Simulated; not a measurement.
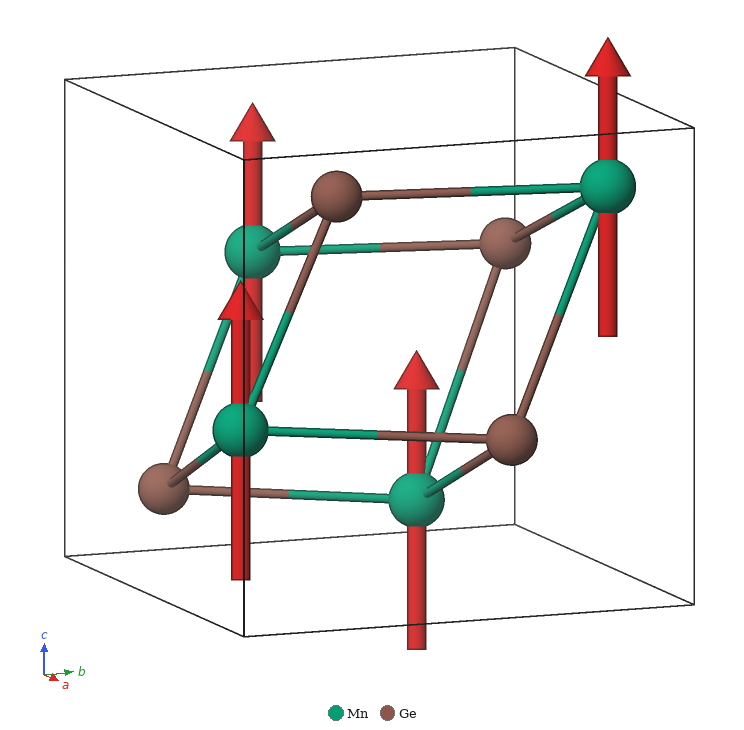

Ball-and-stick representation of a periodic structure, projected slightly off an axis. Lines trace the edges of the simulation cell. Arrows are the site magnetic moments above 0.25 μB; longer means larger, and red and blue are up and down (without spin-orbit coupling the axis itself is arbitrary).

This is the state reached for MnGe. The numbers come from DFT PBEsol, scalar-relativistic, plane waves, PAW, using a basis cut at 420 eV, an 8×8×8 sampling of the Brillouin zone, Gaussian smearing of 0.1 eV, collinear spins.

Classify the order and state the moments.

Ferromagnetic (within this cell). Site moments: 4 Mn +2.0 μB. The net spin moment of the whole cell is 7.8 μB, including what lies between the atoms and on sites without an arrow.

Starting structure: a structure listed in the Materials Project. Earlier steps of the study, as a rule a relaxation of our own, may have changed the cell and positions, so they can lie some per cent off the listed ones. A calculation with the program used it as input.

At this level of theory the run's own cell isn't at rest (stretched, at -4 GPa), so its distances can differ from those at equilibrium, the more so the softer the solid, and its magnetic state may change on relaxation.

Cost: the PBEsol single point behind this (8 atoms in its input) took 3.3 min of wall time on 2 threads of Arm Neoverse V1, with a peak memory of 2.2 GiB. Command: `dft run input.yaml --threads 2 --pin off --max-ram 5120MiB --backend cpu --events-out ev --progress --plain --runs-dir out`. The host was shared, so the time is rough. The program was a development build.
